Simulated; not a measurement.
# SnO2: valence-band photoemission

What would valence photoemission of SnO2 look like, and what sets its shape?

Program: an electronic-structure code. Level of theory: DFT, PBE, plane-wave PAW, default files, scalar-relativistic, in the first sound run; inputs show where later runs differ. Results are calculated unless marked as measured.

### Step 1. Set-up

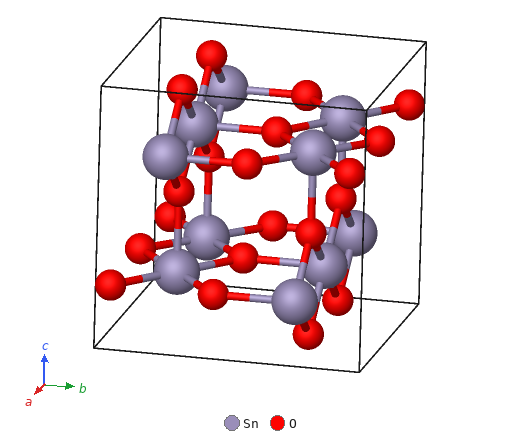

Start, viewed slightly off an axis; tin purple, oxygen red. This picture shows the conventional cell, with its axes. Some periodic images of atoms are drawn too.

### Step 2. Self-consistent run, DOS and bands

First the ground state, then the DOS by atom and shell, which the cross sections turn into spectra. The DOS is taken on a denser mesh than the density.

File input.yaml:

```yaml
crystal:
  lattice:
    - [-3.248897, 3.41447, 3.414021]
    - [3.248897, -3.41447, 3.414021]
    - [3.248897, 3.41447, -3.414021]
  atoms:
    - { symbol: Sn, position: [0.5, 0.0, 0.0] }
    - { symbol: Sn, position: [0.5, 0.5, 0.5] }
    - { symbol: Sn, position: [0.003599, 0.753599, 0.25] }
    - { symbol: Sn, position: [0.996401, 0.246401, 0.75] }
    - { symbol: O, position: [0.806496, 0.803774, 0.497278] }
    - { symbol: O, position: [0.806496, 0.309218, 0.002722] }
    - { symbol: O, position: [0.302435, 0.24594, 0.056495] }
    - { symbol: O, position: [0.689445, 0.24594, 0.443505] }
    - { symbol: O, position: [0.310555, 0.75406, 0.556495] }
    - { symbol: O, position: [0.193504, 0.690782, 0.997278] }
    - { symbol: O, position: [0.697565, 0.75406, 0.943505] }
    - { symbol: O, position: [0.193504, 0.196226, 0.502722] }
kpoints:
  mp_grid: { grid: [6, 6, 6] }
  band_path:
    path:
      - [[0.0, 0.0, 0.0], [0.5, -0.5, 0.5], [0.476342, -0.476342, 0.523658]]
      - [[-0.476342, 0.476342, 0.476342], [0.0, 0.0, 0.0], [0.499934, 0.499934, -0.499934]]
      - [[0.500066, -0.499934, 0.499934], [0.5, -0.5, 0.5]]
      - [[0.0, 0.0, 0.0], [0.0, 0.5, 0.0], [0.25, 0.25, 0.25], [0.5, 0.0, 0.0], [0.0, 0.0, 0.0]]
    npoints: 10
scf:
  occupations: { method: fermi_dirac, width: 0.02 }
  n_extra_bands: 28
hamiltonian:
  xc: pbe
  pseudopotentials: { kind: paw }
output:
  forces: true
  stress: true
  dos:
    projected: true
    de: 0.05
    e_range: [-28, 12]
    nscf_kmesh: { grid: [8, 8, 8] }
  fatbands: true
```

Launch:

```sh
> dft run input.yaml --threads 4 --pin off --max-ram 8192MiB --backend cpu --events-out ev --progress --plain --runs-dir out
```

Numbers of over 12 decimals in the logs are rounded to 6 here.

The program printed:

```text
scf.n_extra_bands = 28 over 52 filled bands (N_el = 104.0): the run solves 80 bands
Engine: dft, x86_64-unknown-linux-gnu
Pseudopotentials: kind: paw
Pseudopotential: Sn, paw, valence charge 14, recommended cutoff 420 eV (normal), Sn.paw
Pseudopotential: O, paw, valence charge 6, recommended cutoff 420 eV (normal), O.paw
Functional definition: PBE
  parameter kappa = 0.804
  parameter beta = 0.066725
  exchange = pbe_x(kappa = kappa, mu = beta*pi^2/3)
  correlation = pbe_c(beta = beta)
Crystal: 12 atoms, lattice volume = 151.491 Å³
Basis set: ecut = 420 eV, 2975 PW (Γ), exchange–correlation on 80×80×80 points (8 copies of the dense FFT grid, shifted against one another)
Bands: 80, of which v1, the nominal top of the filled ones, is band 52 counted from 1 (51 counted from 0)
Symmetry: 8 space group operations
Space group: Imma (ITA 74), of the structure as read, at distance tolerance 5.3e-5 Å
k-points: 46 of 216
Non-local potential: Sn, projectors of the file, l = 0: 2, l = 1: 2, l = 2: 2, l = 3: 2
Non-local potential: O, projectors of the file, l = 0: 2, l = 1: 2, l = 2: 1
PAW form: soft (Blöchl's): semilocal exchange-correlation on the pseudo side does not see the compensation charge
PAW one-centre angular grid: Sn, 590 points (default); XC on 64 Gauss nodes
PAW one-centre angular grid: O, 110 points (default); XC on 64 Gauss nodes
Initial density: superposition of atomic densities (neutral atoms: chi_scale 0, normalization atom), corrected by the library's trained network
Initial wavefunctions: pseudopotential atomic-orbital guess
Functional: x = pbe(κ = 0.804, μ = 0.219515), c = pbe(β = 0.066725)
SCF iter   1: F=—  HF=-28635.930294 eV  |F-HF|=—  |Δ(HF+E_count)|=         —  Δρ=1.33e-3  dr2=1.26e-3  ethr=1.77e-3  ⟨swp⟩=5.8  Hψ=15451  notcnv=0  defer=441
preconditioner: auto → Resta (q_TF=auto, 2.563 Å⁻¹)  ε∞=2.9  [insulator: Δε(μ)=0.628 eV  Ē_g=22.574 eV  σ=0.020 eV  W_gap=1.00  n_scr=42 (ndim 8)  ℏωp=30.8 eV  f_vac=0.037  D(μ)=0.00/eV (n_scr^D=0)  ε∞_Penn≈2.9]
SCF iter   2: F=—  HF=-28635.931671 eV  |F-HF|=—  |Δ(HF+E_count)|=   1.38e-3  Δρ=6.41e-4  dr2=2.46e-4  ethr=1.21e-6  ⟨swp⟩=2.4  Hψ=6902  notcnv=0  defer=943
SCF iter   3: F=—  HF=-28635.932137 eV  |F-HF|=—  |Δ(HF+E_count)|=   4.66e-4  Δρ=3.00e-4  dr2=7.22e-5  ethr=2.37e-7  ⟨swp⟩=2.7  Hψ=4754  notcnv=0  defer=943
SCF iter   4: F=—  HF=-28635.932325 eV  |F-HF|=—  |Δ(HF+E_count)|=   1.87e-4  Δρ=3.55e-5  dr2=1.81e-6  ethr=6.94e-8  ⟨swp⟩=2.0  Hψ=4098  notcnv=0  defer=943
iter 5 did not close the SCF: its close was put off for the readings that it lacked (scf_convergence_deferred on its scf_iter line)
SCF iter   5: F=-28635.932327 eV  HF=-28635.932327 eV  |F-HF|=1.04e-7  |Δ(HF+E_count)|=   2.40e-6  Δρ=9.89e-6  dr2=9.48e-8  ethr=1.74e-9  ⟨swp⟩=2.0  Hψ=4914  notcnv=0  defer=943
SCF iter   6: F=-28635.932327 eV  HF=-28635.932327 eV  |F-HF|=2.55e-10  |Δ(HF+E_count)|=   1.33e-7  Δρ=4.08e-6  dr2=1.73e-8  ethr=9.12e-11  ⟨swp⟩=12.0  Hψ=21912  notcnv=0
SCF 1 converged in 6 iterations: F = -28635.932327 eV  dr2 = 1.73e-8
  greatest PAW one-centre occupation: 0.996 electrons in one spin orbital (limit 2), on the Sn atom at site 0 (counted from 0), in its partial waves of l = 2
NSCF: frozen V_eff on 94 k-points
NSCF: frozen V_eff on 95 k-points
SCF converged after 6 iterations
Free energy (F): -28635.932327 eV
Harris-Foulkes:  -28635.932327 eV  (|F-HF|=2.55e-10)
Internal energy: -28635.932327 eV  (E = F + TS)
E sigma→0 (E₀):  -28635.932327 eV
Fermi energy:    9.002278 eV
--- Per-component energies (eV) ---
  E_band       = -314.646858
  E_kinetic    = 2154.792630
  E_local      = -5935.171315  (includes V_loc(G=0)·N_el)
  E_nonlocal   = 267.510809
  E_hartree    = 3049.575245
  E_xc         = -2106.199699
  E_vxc        = -1122.914362  (∫ρ·V_xc dr)
  E_paw        = -17856.346422  (= ΣΔE_a)
  E_vpaw       = -1778.033193  (= ΣTr[D̂ρ^β])
  E_aug_tail   = 0.019673  (compensation charges beyond the density's cutoff)
  E_ewald      = -8210.113249
  E_smearing   = -0.000000  (= −TS)
  E_closure    = -0.000000  (closes the sum)
  Σ components = -28635.932327   (vs F -28635.932327, Δ=0.00e0)
--- Forces (eV/Å), atoms counted from 1 ---
  atom   1  Sn     0.00000000     0.00000000     0.00000000
  atom   2  Sn     0.00000000     0.00000000    -0.00000000
  atom   3  Sn     0.00000000     0.00000000    -0.05900420
  atom   4  Sn     0.00000000     0.00000000     0.05900420
  atom   5  O      0.03298819     0.00000000     0.03110965
  atom   6  O     -0.03298819     0.00000000     0.03110965
  atom   7  O      0.00000000     0.03171560     0.03265926
  atom   8  O      0.00000000    -0.03171560     0.03265926
  atom   9  O      0.00000000     0.03171560    -0.03265926
  atom  10  O      0.03298819     0.00000000    -0.03110965
  atom  11  O      0.00000000    -0.03171560    -0.03265926
  atom  12  O     -0.03298819     0.00000000    -0.03110965
  max |Σ_I F_I| component: 2.08e-17 eV/Å
--- Stress (GPa, compression-positive) ---
       -1.367823       0.000000       0.000000
        0.000000      -0.555500       0.000000
        0.000000       0.000000      -0.526707
  P = ⅓ Tr σ = -0.8167 GPa (-8.167 kbar)
--- Band table (eV; the first three rows and the last of 46) ---
  k-point 0: bands = [... 48 lower, 7.9212, 7.9612, 7.9694, 8.6882, 9.3153, 13.0089, 13.0115, 14.3339, ... 24 higher]
  k-point 1: bands = [... 48 lower, 7.8905, 7.9209, 7.9774, 8.5859, 10.1474, 13.1478, 13.2244, 14.3453, ... 24 higher]
  k-point 2: bands = [... 48 lower, 7.8631, 7.9511, 8.0369, 8.3939, 11.4849, 13.2300, 13.7609, 14.4012, ... 24 higher]
  k-point 45: bands = [... 48 lower, 7.5176, 7.5190, 7.8475, 7.8492, 12.9226, 12.9235, 14.2293, 14.2362, ... 24 higher]
```

Wall time 23 s (4 threads of INTEL XEON PLATINUM 8581C at 2.10GHz (Emerald Rapids), shared host); peak memory 0.95 GiB; 92 s of CPU time.

The column dr2 measures how far the density is from self-consistency, as an energy; F and HF (Harris–Foulkes) agree once it is small.

This step gave:

```
free energy                                    : -28635.9323 eV
Fermi energy                                   : 9.002 eV
symmetry operations                            : 8
pressure                                       : -0.8167 GPa
gap on the k-mesh                              : 0.6271 eV
zero of energy                                 : valence-band maximum
share of occupied states in no projected shell : 0.0043 of the occupied states in the window
gap on the path                                : 0.6271 eV
least direct gap on the path                   : 0.6271 eV
valence top on path                            : 0 eV
```

The electronic bands at the labelled points (eV, zero at the valence-band maximum; v1 is the highest filled band, c1 the lowest empty one):

| point | v4 | v3 | v2 | v1 | c1 | c2 | c3 | c4 |
| --- | --- | --- | --- | --- | --- | --- | --- | --- |
| Γ | -0.77 | -0.73 | -0.72 | 0.00 | 0.63 | 4.32 | 4.32 | 5.65 |
| X | -1.17 | -1.17 | -0.84 | -0.84 | 4.23 | 4.24 | 5.54 | 5.55 |
| F0 | -1.16 | -1.16 | -0.84 | -0.84 | 4.24 | 4.24 | 5.39 | 5.69 |
| jump to Σ0 | -1.16 | -1.16 | -0.84 | -0.84 | 4.24 | 4.24 | 5.39 | 5.69 |
| Γ | -0.77 | -0.73 | -0.72 | 0.00 | 0.63 | 4.32 | 4.32 | 5.65 |
| Λ0 | -1.17 | -1.17 | -0.84 | -0.84 | 4.23 | 4.24 | 5.54 | 5.55 |
| jump to G0 | -1.17 | -1.17 | -0.84 | -0.84 | 4.23 | 4.24 | 5.54 | 5.55 |
| X | -1.17 | -1.17 | -0.84 | -0.84 | 4.23 | 4.24 | 5.54 | 5.55 |
| jump to Γ | -0.77 | -0.73 | -0.72 | 0.00 | 0.63 | 4.32 | 4.32 | 5.65 |
| R | -0.81 | -0.79 | -0.49 | -0.46 | 3.97 | 3.97 | 5.56 | 5.58 |
| W | -0.77 | -0.77 | -0.76 | -0.76 | 4.93 | 4.93 | 4.93 | 4.93 |
| S | -0.75 | -0.74 | -0.59 | -0.59 | 3.85 | 3.85 | 5.80 | 5.81 |
| Γ | -0.77 | -0.73 | -0.72 | 0.00 | 0.63 | 4.32 | 4.32 | 5.65 |

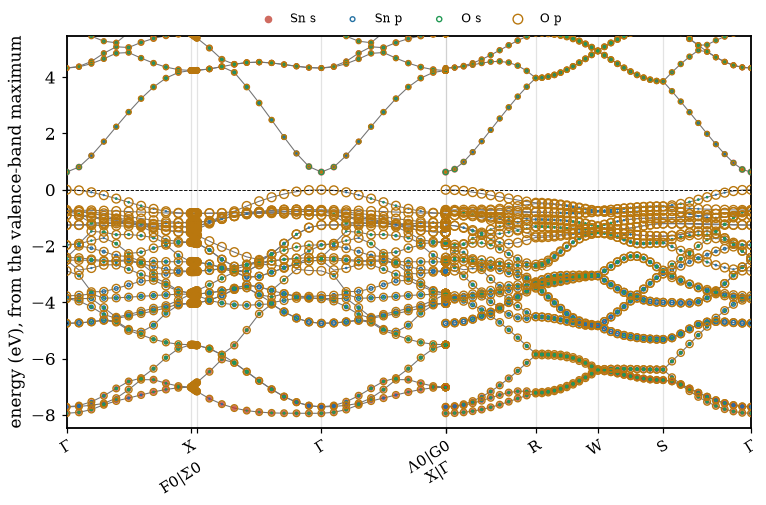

Electronic bands along the path; dots are coloured as in the legend, and their area grows with the weight.

The DOS has structure finer than the step of the table below, so its rows give means over 2 eV, whole bins alone (the curve runs from -22.5 to 12.3 eV). Peaks (eV: height): total -20.0: 179, -0.8: 23.6, 12.2: 27.0; O 2p -3.4: 6.73, -1.0: 17.5, -0.8: 23.1; Sn 5p 8.0: 3.37, 10.4: 5.73, 11.3: 4.61, 11.6: 4.44; Sn 5s -7.3: 1.83, 4.8: 1.99, 5.1: 1.60, 5.8: 1.55; O 2s -20.8: 4.08, -17.0: 6.73, -15.6: 11.1.

DOS against E, zero at the valence-band maximum; means over each step; values in states/eV/cell:

| E (eV) | total | O 2p | Sn 5p | Sn 5s | O 2s | Sn 4d |
| --- | --- | --- | --- | --- | --- | --- |
| -20 | 19.9 | 0.142 | 0.0741 | 0.0283 | 0.693 | 19.0 |
| -18 | 3.19 | 0.0281 | 0.531 | 0.290 | 2.16 | 0.173 |
| -16 | 4.81 | 0.0328 | 0.451 | 0.0866 | 3.62 | 0.608 |
| -14 | 0 | 0 | 0 | 0 | 0 | 0 |
| -12 | 0 | 0 | 0 | 0 | 0 | 0 |
| -10 | 0 | 0 | 0 | 0 | 0 | 0 |
| -8 | 1.42 | 0.803 | 0.0413 | 0.522 | 0.0444 | 0.00565 |
| -6 | 2.59 | 1.56 | 0.162 | 0.685 | 0.147 | 0.0154 |
| -4 | 6.25 | 4.81 | 1.08 | 0.138 | 0.137 | 0.0333 |
| -2 | 9.35 | 8.56 | 0.422 | 0.0421 | 0.120 | 0.0927 |
| 0 | 4.40 | 4.31 | 0.0224 | 0.00480 | 0.00702 | 0.0142 |
| 2 | 0.280 | 0.0815 | 0.0162 | 0.125 | 0.0539 | 2.3e-4 |
| 4 | 2.15 | 0.737 | 0.184 | 0.947 | 0.231 | 0.00313 |
| 6 | 2.21 | 0.656 | 0.546 | 0.773 | 0.145 | 0.00147 |
| 8 | 3.50 | 0.481 | 2.32 | 0.139 | 0.366 | 0.00203 |
| 10 | 4.53 | 0.761 | 3.11 | 0.114 | 0.149 | 0.00137 |

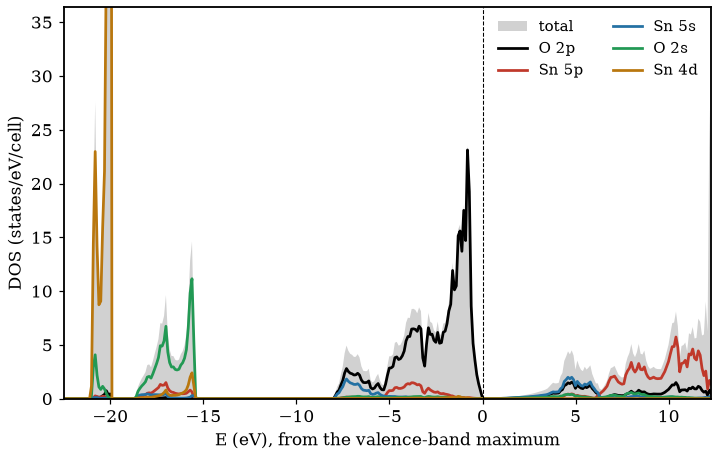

DOS against E. The peaks of deep states run off the scale.

Sums over each group's atoms; a table of it gives point samples, which can step over narrow peaks. DOS of the group against E, zero at the valence-band maximum; 7 of 10 lines; values in states/eV:

| E (eV) | O5: O 2p | O7: O 2p | Sn1: Sn 5p | Sn3: Sn 5p | Sn1: Sn 5s | Sn3: Sn 5s | O5: O 2s |
| --- | --- | --- | --- | --- | --- | --- | --- |
| -20.0 | 0.145 | 0.145 | 0.0270 | 0.0270 | 0.00748 | 0.00749 | 0.0377 |
| -17.5 | 0.0228 | 0.0228 | 0.450 | 0.450 | 0.182 | 0.182 | 1.67 |
| -15.0 | 0 | 0 | 0 | 0 | 0 | 0 | 0 |
| -12.5 | 0 | 0 | 0 | 0 | 0 | 0 | 0 |
| -10.0 | 0 | 0 | 0 | 0 | 0 | 0 | 0 |
| -7.5 | 0.914 | 0.913 | 0.0484 | 0.0480 | 0.601 | 0.604 | 0.0425 |
| -5.0 | 1.32 | 1.31 | 0.343 | 0.343 | 0.101 | 0.101 | 0.0473 |
| -2.5 | 2.85 | 2.85 | 0.309 | 0.308 | 0.0292 | 0.0292 | 0.0808 |
| 0.0 | 0.147 | 0.147 | 7.3e-4 | 7.3e-4 | 4.4e-5 | 4.5e-5 | 2.3e-4 |
| 2.5 | 0.0620 | 0.0620 | 0.0129 | 0.0129 | 0.0879 | 0.0879 | 0.0376 |
| 5.0 | 0.589 | 0.589 | 0.153 | 0.154 | 0.743 | 0.743 | 0.133 |
| 7.5 | 0.143 | 0.143 | 0.695 | 0.695 | 0.0275 | 0.0279 | 0.101 |
| 10.0 | 0.454 | 0.450 | 1.79 | 1.80 | 0.0751 | 0.0746 | 0.0820 |

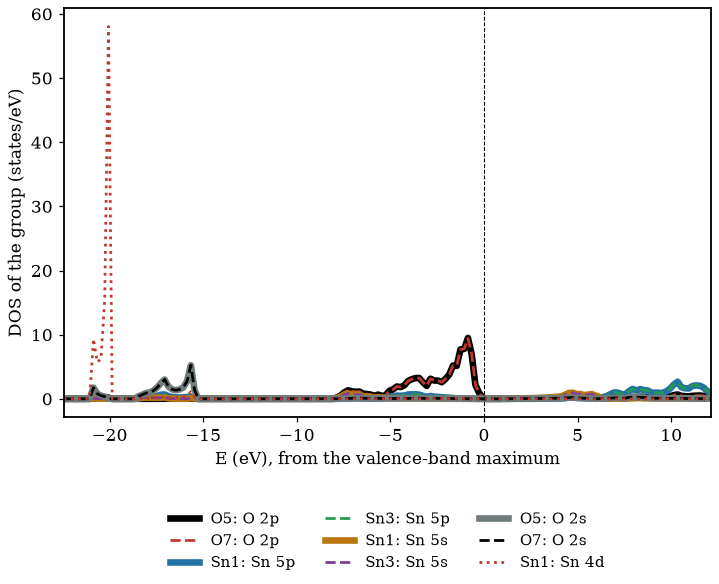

DOS of the group, plotted against E.

Simulated valence spectra by photon energy, shown to 13 eV, since a deeper line would dwarf them at some energies; the 100 % can be that line's tail at the edge; this run's widths, added to any smearing of the DOS itself: Gaussian 0.2 eV, Lorentzian 0.05 eV plus 0.08 an eV of depth. The intensity by binding energy, zero at the valence-band maximum; values in % of the maximum within 13 eV:

| binding energy (eV) | 21.2 eV | 150 eV | 1486.7 eV | 2984.3 eV | 5414.7 eV |
| --- | --- | --- | --- | --- | --- |
| 0 | 4.98 | 5.12 | 12.5 | 7.37 | 4.15 |
| 2 | 40.3 | 41.1 | 77.1 | 49.6 | 32.1 |
| 4 | 31.7 | 31.5 | 89.5 | 73.1 | 57.8 |
| 6 | 8.66 | 10.9 | 70.3 | 66.0 | 61.9 |
| 8 | 3.34 | 4.50 | 45.6 | 39.9 | 35.2 |
| 10 | 0.417 | 1.20 | 34.8 | 22.4 | 12.9 |
| 12 | - | 1.69 | 55.5 | 34.9 | 18.9 |

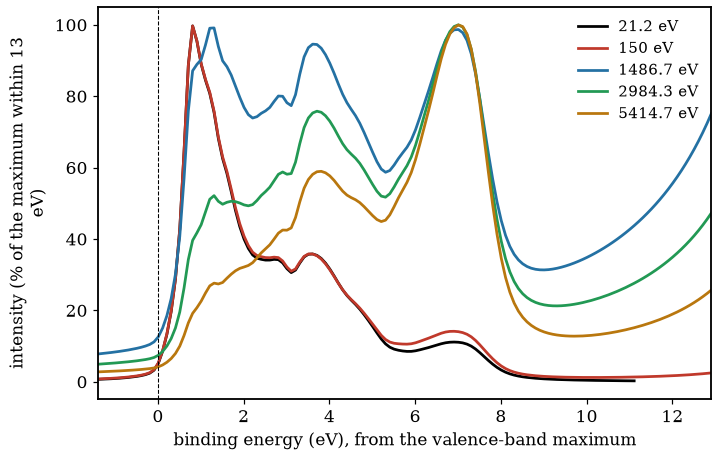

Intensity, plotted against binding energy.

Maxima picked by a test of local sharpness, so broad peaks and shoulders can be missing; peaks within 0.45 eV of a curve's cut are left out. Valence peaks, by row:

| photon energy (eV) | binding energy (eV) | height (% of the maximum within 13 eV) | main shell | its share (%) |
| --- | --- | --- | --- | --- |
| 21.2 | 6.884 | 11.13 | O 2p | 97.68 |
| 21.2 | 3.584 | 35.84 | O 2p | 93.43 |
| 21.2 | 0.8338 | 100 | O 2p | 99.79 |
| 150 | 20.28 | 14.97 | Sn 4d | 50.65 |
| 150 | 15.98 | 31.85 | O 2s | 96.51 |
| 150 | 6.884 | 14.15 | O 2p | 76.58 |
| 150 | 3.534 | 35.86 | O 2p | 93.09 |
| 150 | 0.8338 | 100 | O 2p | 99.45 |
| 1487 | 20.13 | 3484 | Sn 4d | 98.41 |
| 1487 | 6.984 | 98.77 | Sn 5s | 56.76 |
| 1487 | 3.634 | 94.68 | Sn 5p | 36.98 |
| 1487 | 2.834 | 80.29 | Sn 5p | 28.13 |
| 1487 | 1.284 | 100 | Sn 4d | 45.77 |
| 2984 | 20.13 | 2074 | Sn 4d | 98.03 |
| 2984 | 6.984 | 100 | Sn 5s | 73.08 |
| 2984 | 3.734 | 75.82 | Sn 5p | 51.55 |
| 2984 | 2.884 | 58.8 | Sn 5p | 43.07 |
| 2984 | 1.734 | 50.57 | Sn 4d | 41.31 |
| 2984 | 1.284 | 52.35 | Sn 4d | 51.85 |
| 5415 | 20.13 | 1000 | Sn 4d | 97.14 |
| 5415 | 7.034 | 100 | Sn 5s | 84.44 |
| 5415 | 3.784 | 59 | Sn 5p | 57.6 |

The intensity has structure finer than the step of the table below, so its rows give means over 2 eV, whole bins alone (the curve runs from -22.5 to 1.39 eV). Peaks (eV: height): O K -1.0: 99.7; O K, E along x -1.4: 73.4; O K, E along y -0.9: 120; O K, E along z -0.9: 120.

Shapes are the site's partial DOS without matrix elements, which overweights lines from ligand s bands. Table of intensity by emission energy less the core level's binding energy, zero at the valence-band maximum; means over each step; values in % of the unpolarised maximum:

| emission energy less the core level's binding energy (eV) | O K | O K, E along x | O K, E along y | O K, E along z |
| --- | --- | --- | --- | --- |
| -20 | 0.663 | 0.727 | 0.631 | 0.631 |
| -18 | 0.384 | 0.363 | 0.395 | 0.395 |
| -16 | 0.362 | 0.365 | 0.361 | 0.361 |
| -14 | 0.259 | 0.284 | 0.246 | 0.246 |
| -12 | 0.353 | 0.387 | 0.336 | 0.336 |
| -10 | 0.792 | 0.854 | 0.761 | 0.761 |
| -8 | 6.46 | 6.87 | 6.25 | 6.26 |
| -6 | 14.0 | 15.0 | 13.5 | 13.5 |
| -4 | 35.4 | 50.4 | 27.9 | 27.9 |
| -2 | 65.3 | 61.4 | 67.3 | 67.3 |
| 0 | 34.6 | 14.4 | 44.7 | 44.6 |

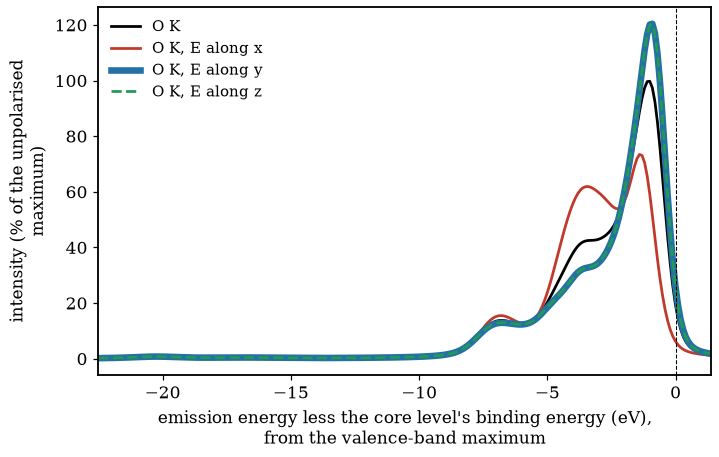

Intensity against emission energy less the core level's binding energy.

Sums over each group's atoms; left-over states aren't shared out by site. Site centres, by row:

| group | element | shell | occupied states | centre of occupied part (eV) | centre up to the window's top (eV) |
| --- | --- | --- | --- | --- | --- |
| Sn1 | Sn | 5s | 1.796 | -8.9 | -1.116 |
| Sn1 | Sn | 5p | 2.787 | -8.867 | 4.875 |
| Sn1 | Sn | 4d | 19.99 | -19.92 | -19.91 |
| Sn3 | Sn | 5s | 1.795 | -8.9 | -1.116 |
| Sn3 | Sn | 5p | 2.787 | -8.867 | 4.875 |
| Sn3 | Sn | 4d | 19.99 | -19.92 | -19.91 |
| O5 | O | 2s | 6.934 | -16.24 | -13.38 |
| O5 | O | 2p | 20.24 | -2.794 | -1.341 |
| O7 | O | 2s | 6.934 | -16.24 | -13.38 |
| O7 | O | 2p | 20.24 | -2.794 | -1.34 |

Shapes are the site's partial DOS without matrix elements, which overweights lines from ligand s bands. Emission peaks, by row:

| line | energy (eV) | height (%) |
| --- | --- | --- |
| O K | -6.784 | 13.76 |
| O K | -1.034 | 100 |
| O K, E along x | -6.834 | 15.49 |
| O K, E along x | -3.434 | 61.91 |
| O K, E along x | -1.384 | 73.58 |
| O K, E along y | -0.9338 | 120.8 |
| O K, E along z | -0.9338 | 120.6 |

The spectra weight each projected shell by its atomic cross section (Dirac–Hartree–Slater) and angular factor, for linear light with the analyser at 30° from the polarisation. Broadening, on top of any smearing of the DOS itself: a Gaussian of 0.2 eV and a Lorentzian of 0.05 eV plus 0.08 times the binding energy (full widths), Fermi edge at 300 K. Curves are cut 10 eV under the photon energy, above any shell that the free atom's threshold puts out of reach, or at the lower edge of the window: 11.2 eV at 21.2 eV, 22.5 eV at 150 eV, 22.5 eV at 1486.7 eV, 22.5 eV at 2984.3 eV and 22.5 eV at 5414.7 eV. Dipole terms alone, which is rough above 3 keV; no background, satellites or final-state effects.

(Continued in part 2 of 3.)

[Logs are printed without paths, hosts, clocks, repeated set-up lines and the standing remarks that a program may print on its own settings, such as how far it seeks lower states.]

[Hosts, paths, dates, database ids (printed as entryN), source tags and the programs' standing remarks are cut or masked in the printed files.]

[Maps of the electrostatic potential energy from the program leave out the sawtooth potential of an applied field or a dipole correction, so their vacuum need not be flat; work functions include it.]

[Peak lists hold at most the 14 tallest peaks of each spectrum; further lines can be left out.]
